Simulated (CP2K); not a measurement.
**A series of single points on LaP**

System: LaP (Fm-3m, 2 atoms in the cell).
Method: Kohn-Sham DFT of a periodic cell, LDA, GTH-PADE with UZH-TZVP basis, no spin polarisation (CP2K 2026.2).

The 6 runs differ only in the geometry, by an even scaling of the cell at fixed fractional positions. The structure derives from an entry of the Crystallography Open Database.

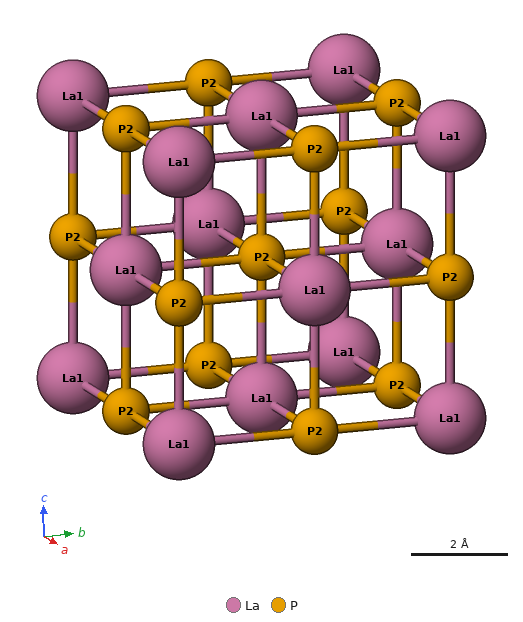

Figure 1. The structure of run 4 (ball-and-stick view of the cell 4 times as large as that of the calculation, set on its symmetry axes, seen slightly off an axis; atoms are numbered from 1 in the order of the input). An atom can appear more than once, as a periodic image.

### Input of run 4
```
&GLOBAL
  PROJECT lap_eos
  RUN_TYPE ENERGY_FORCE
  PRINT_LEVEL LOW
&END GLOBAL
&FORCE_EVAL
  METHOD QS
  STRESS_TENSOR ANALYTICAL
  &DFT
    BASIS_SET_FILE_NAME BASIS_MOLOPT_UCL
    BASIS_SET_FILE_NAME BASIS_MOLOPT_UZH
    POTENTIAL_FILE_NAME GTH_POTENTIALS
    WFN_RESTART_FILE_NAME previous-RESTART.kp
    &MGRID
      CUTOFF 450
      REL_CUTOFF 60
      NGRIDS 5
    &END MGRID
    &QS
      METHOD GPW
      EPS_DEFAULT 1.0E-9
    &END QS
    &KPOINTS
      SCHEME MONKHORST-PACK 8 8 8
      GAMMA_CENTERED T
      SYMMETRY T
      SYMMETRY_BACKEND SPGLIB
    &END KPOINTS
    &SCF
      SCF_GUESS RESTART
      EPS_SCF 1.0E-6
      MAX_SCF 100
      ADDED_MOS 15
      CHOLESKY OFF
      EPS_EIGVAL 1.0E-7
      &DIAGONALIZATION ON
        ALGORITHM STANDARD
      &END DIAGONALIZATION
      &MIXING ON
        METHOD BROYDEN_MIXING
        ALPHA 0.4
        BETA 1.5
        NBUFFER 8
      &END MIXING
      &SMEAR ON
        METHOD FERMI_DIRAC
        ELECTRONIC_TEMPERATURE 1160.45
      &END SMEAR
    &END SCF
    &XC
      &XC_FUNCTIONAL
        &LDA_X
        &END LDA_X
        &LDA_C_PW
        &END LDA_C_PW
      &END XC_FUNCTIONAL
    &END XC
    &PRINT
      &KPOINTS ON
      &END KPOINTS
      &MULLIKEN ON
      &END MULLIKEN
      &MO ON
        ENERGIES T
        OCCUPATION_NUMBERS T
        &EACH
          QS_SCF 0
        &END EACH
        ADD_LAST NUMERIC
      &END MO
    &END PRINT
  &END DFT
  &SUBSYS
    &CELL
      A 4.2885332077 0.0000000000 0.0000000000
      B 2.1442666039 3.7139787029 0.0000000000
      C 2.1442666039 1.2379929009 3.5015727014
      PERIODIC XYZ
    &END CELL
    &COORD
      SCALED
      La  0.0000000000 0.0000000000 0.0000000000
      P   0.5000000000 0.5000000000 0.5000000000
    &END COORD
    &KIND La
      BASIS_SET TZVP-MOLOPT-SR-GTH-q11
      POTENTIAL GTH-PADE-q11
    &END KIND
    &KIND P
      BASIS_SET TZVP-MOLOPT-PBE-GTH-q5
      POTENTIAL GTH-PADE-q5
    &END KIND
    &PRINT
      &ATOMIC_COORDINATES ON
      &END ATOMIC_COORDINATES
      &CELL ON
      &END CELL
    &END PRINT
  &END SUBSYS
  &PRINT
    &FORCES ON
    &END FORCES
    &STRESS_TENSOR ON
    &END STRESS_TENSOR
  &END PRINT
&END FORCE_EVAL
```

Command:
```bash
OMP_NUM_THREADS=1 cp2k.psmp -i lap_eos.inp -o lap_eos.out
```

Lattice vectors (Å) and fractional positions of run 4:
```
   4.288533    0.000000    0.000000
   2.144267    3.713979    0.000000
   2.144267    1.237993    3.501573
La  0.000000  0.000000  0.000000
P   0.500000  0.500000  0.500000
```

Run 3 differs from it as follows:
```diff
-      A 4.2885332077 0.0000000000 0.0000000000
-      B 2.1442666039 3.7139787029 0.0000000000
-      C 2.1442666039 1.2379929009 3.5015727014
+      A 4.2317247544 0.0000000000 0.0000000000
+      B 2.1158623772 3.6647811392 0.0000000000
+      C 2.1158623772 1.2215937130 3.4551887935
```

### Results, with one run withheld

```csv
run,volume per atom (Å³),"free energy per atom, from the lowest run given (meV)",pressure (GPa)
1,25.699,3.33,1.91
2,26.245,0.00,0.08
3,26.792,?,?
4,27.886,23.30,−4.40
5,28.432,40.42,−5.61
6,28.979,61.44,−6.69
```

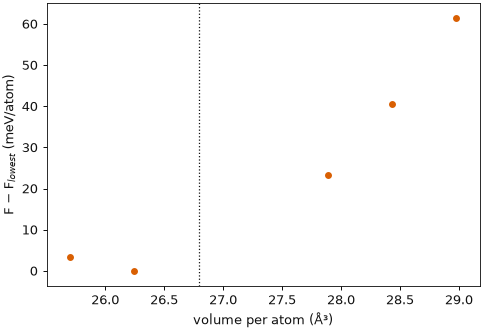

Figure 2. Free energy per atom of the runs given; the dotted line marks run 3.

Estimate the energy of run 3 from the others.

A cubic polynomial in V^(−2/3) (the Birch–Murnaghan form), fitted to the 5 runs given, misses them by at most 0.02 meV per atom. With x = V^(−2/3) − 0.11003 Å⁻², it reads F = 11.711 − 7491 x + 1.1966e+06 x² + 76777 x³ (meV per atom). At run 3 it gives 2.59 meV per atom, and the run itself gives 2.60. The slope of the fit gives a pressure −dF/dV of −1.57 GPa there, and the run prints −1.57 GPa. The fit has its minimum at 26.270 Å³ per atom, where V d²F/dV² gives 83.1 GPa: the bulk modulus at this level, since symmetry fixes the shape and the positions.

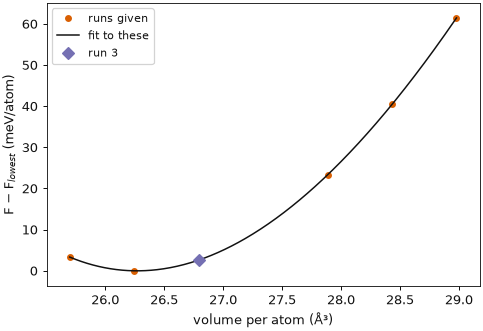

Figure 3. The fit and the withheld run.

### Some lines of the output (run 3)
```
[...]
 CELL| Volume [angstrom^3]:                                            53.584260
 CELL_REF| Volume [angstrom^3]:                                        53.584260
                        Smear method:                                FERMI_DIRAC
  Step     Update method      Time    Convergence         Total energy    Change
  Fermi energy:                                                 0.27107096058334
  Total energy:                                               -38.48397134126675
  Total energy (extrapolated to T->0):                        -38.48378467434945
 MO| E(Fermi):            0.271071 a.u.          7.376216 eV
```

Timing: 6 timed runs behind this (LDA single point; inputs of 2 atoms) took 61 to 80 s of wall time each (median 72 s), on one thread of Arm Neoverse V2. The hosts were shared, so the times are rough.
